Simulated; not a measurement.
# AgCl: thermopower of holes and electrons

Chlorargyrite (AgCl) (space group Fm3̄m, No. 225), a = 5.470 Å. The bands were computed in Quantum ESPRESSO with LDA on 20 × 20 × 20 k-points. Transport follows from them with one relaxation time τ for all states and with bands that stay as they are when carriers are added.

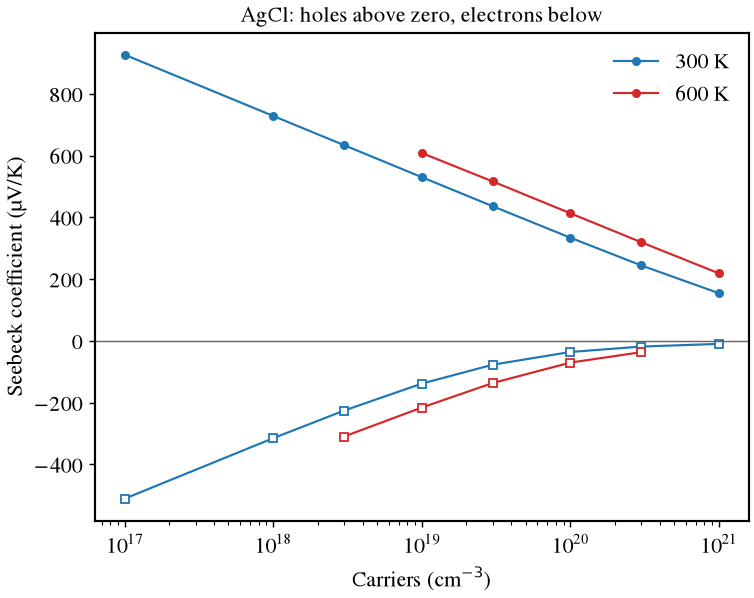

At 300 K and 10²⁰ carriers per cm³, S is 334 µV/K for holes and −36 µV/K for electrons. The larger value goes with the band edge that holds more states: the density-of-states masses at 300 K are 5.8 m_e for holes and 0.24 m_e for electrons, all valleys counted. Between 10¹⁸ and 10¹⁹ cm⁻³ |S| of holes falls by 198 µV/K, close to (k_B/e) ln 10 = 198 µV/K, the step per tenfold doping when carriers are few enough for Boltzmann statistics. At every doping shown |S| is larger at 600 K than at 300 K. Points that the mesh of k-points doesn't resolve are missing. Points at which carriers of both signs conduct are left out, since they hang on the gap, which LDA underestimates as a rule. Spin–orbit coupling is left out; it would split the bands at the edges, which can change the curves for holes most.

Wall times in the study that this comes from, which may hold more runs than are used here (Quantum ESPRESSO's pw.x, LDA, AgCl, 2 atoms, cutoff 86 Ry), all on 8 MPI ranks of Arm Neoverse V2, shared host:

| run | k-mesh | dense mesh | wall time |
| --- | --- | --- | --- |
| SCF | 6×6×6 | – | 2.5 s |
| SCF | 8×8×8 | – | 5 s |
| states at fixed density | 20×20×20 | 20×20×20 | 21 s |
| bands at fixed density | – | – | 10 s |

Each time is that of one step. Some steps read the files of earlier runs, which need not all be listed here.

[This study's Quantum ESPRESSO runs used version 7.5.]
